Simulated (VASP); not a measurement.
# Electron bands of CdI₂, by element

A single layer of CdI₂ with a hexagonal cell, 3.3 Å from its lowest to its highest nuclei; a = 4.346 Å in the plane. Computed with PBEsol in VASP (a plane-wave cutoff of 300 eV and 6 × 6 × 1 k-points). The size of the dots shows how much of each state lies on each element, as shares of the weight projected on atoms.

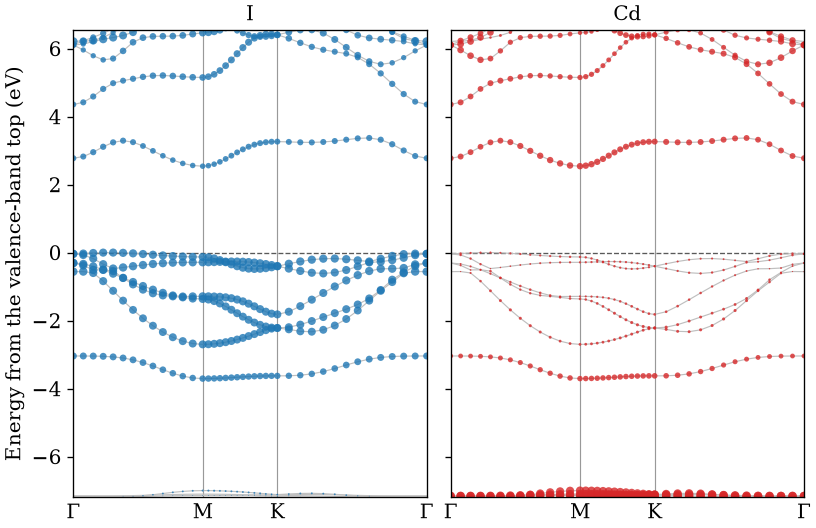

At the valence-band top, between Γ and M (about 31 % of the way from Γ), 93 % of the weight lies on I and 7 % on Cd. At the conduction-band bottom, at M, 58 % of the weight lies on Cd and 42 % on I. On the lines shown, the highest filled state is between Γ and M (about 31 % of the way from Γ), the lowest empty one at M. That makes an indirect gap of 2.54 eV. Vertical transitions start at 2.67 eV, at M. Gaps from PBEsol tend to fall short of measured ones, often by a third or more. Spin–orbit coupling is left out.

Cost of the run (VASP, SCF, bands and DOS, PBEsol, CdI2, 3 atoms, k-mesh 6×6×1, cutoff 300 eV): 26 s of wall time on 2 MPI ranks of AMD EPYC 7R43 (Zen 3), shared host.
